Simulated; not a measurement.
# A hop: V_K in K₂MoO₄

A K vacancy in K₂MoO₄ (C2/m), in a supercell of 56 atoms with charge −1. A path for a K atom between two relaxed sites was found by the nudged elastic band method with five images, the highest of which climbs to the saddle (PBEsol). Points are images; the line only guides the eye.

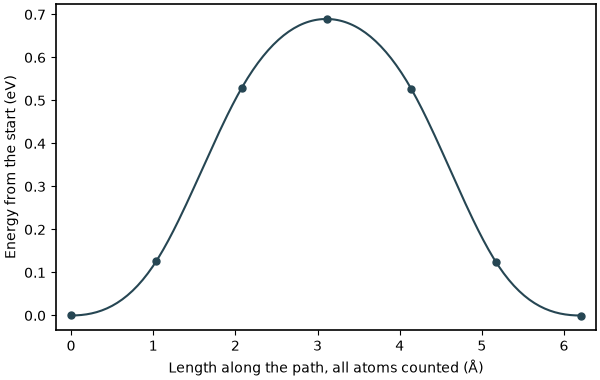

The barrier is 0.69 eV, the same both ways to within 0.01 eV. At the highest image the moving K atom is 2.46 Å from its nearest neighbour, an O atom, against 2.61 Å at the start. With an assumed attempt frequency of 10¹³ per second, that means about 4.5 × 10⁸ hops per second at 800 K. No image-charge correction is applied; it largely cancels along a path at fixed charge. Whether K₂MoO₄ takes this structure at room conditions isn't tested here.

Unless a measurement is named, the values are calculated.

Measured cost: 40 s on 1 × NVIDIA GB200 (shared by up to 2 runs) with 32 threads of Arm Neoverse V2, shared host (nudged elastic band, PBEsol, K15Mo8O32, 55 atoms, charge -1, k-mesh 1×1×1, cutoff 420 eV).
